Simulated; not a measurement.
# Magnetic order in a calculation of MnPd₃

MnPd₃, trigonal, space group R3̄m (No. 166). Collinear spins, LDA. Arrows show the moments; their direction in space is only a way to draw them. Other atoms are drawn small. Thin lines mark a cell that repeats in the calculation.

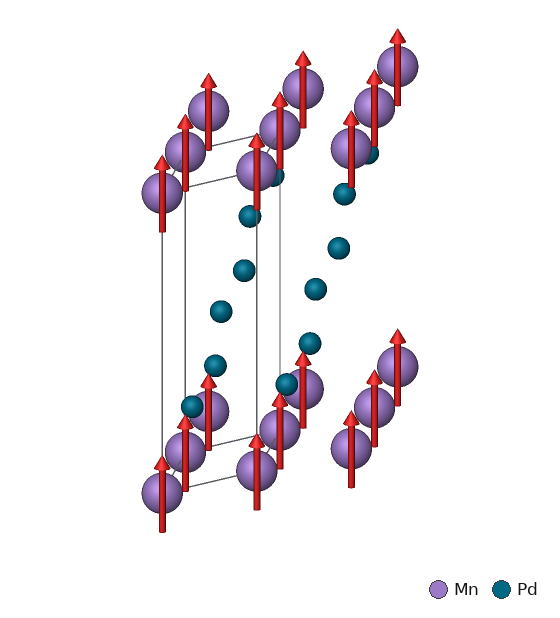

The Mn atoms carry 3.59 μB each, as the program attributes them to the atoms. Weaker moments, up to 0.24 μB on Pd, have no arrow. The cell that ran holds one such atom, so the moments of all Mn atoms are parallel by construction. One run doesn't tell whether another order has a lower energy.

Run time: 5.1 min on 2 threads of Arm Neoverse V2, shared host (SCF and magnetic anisotropy, from a saved state, LDA, spin-polarised, MnPd3, 4 atoms, k-mesh 18×18×18, cutoff 420 eV). The earlier runs whose files it reads are not counted.
